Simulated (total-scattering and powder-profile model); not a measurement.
# How small crystallites broaden the lines of Cr₂CuSe₄

Cr₂CuSe₄, cubic, space group Fd3̄m (No. 227); a = 10.337 Å. The lines were simulated for Cu Kα₁ radiation with everything equal but the crystallites: large ones, ones of 20 nm and 5 nm, and ones with a microstrain of 0.2 %. The left panel shows the shape that the simulation gives one line, without its neighbours; the right one shows the widths of all lines.

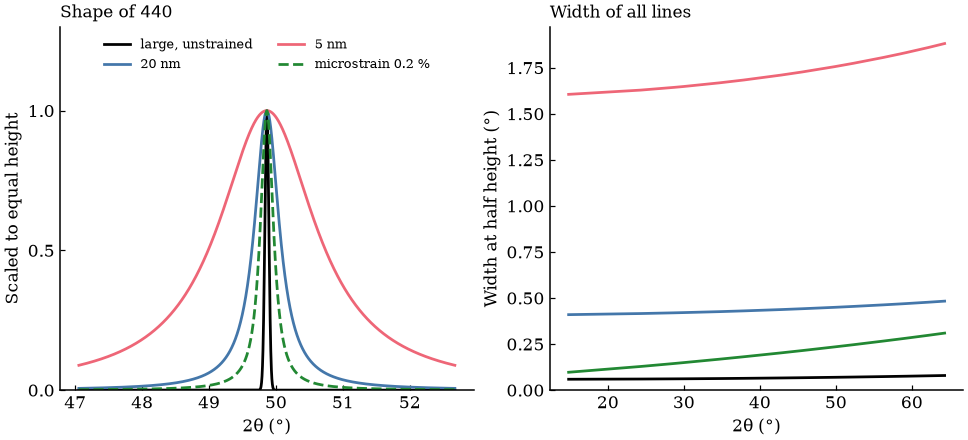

(440) at 49.9° is 0.070° wide for large, unstrained crystallites, which is the instrument's share, and 1.756° for crystallites of 5 nm. Scherrer's formula D = 0.9λ/(β cos θ), with the difference of 1.686° as β, gives 5.2 nm, close to the 5 nm put in. Microstrain, a spread of the lattice constants, broadens lines by 4ε tan θ and so acts most at high angles (0.097° to 0.309° wide over this range at 0.2 %), while the size broadens them by 1/cos θ, nearly evenly at low angles. That difference tells the two apart.
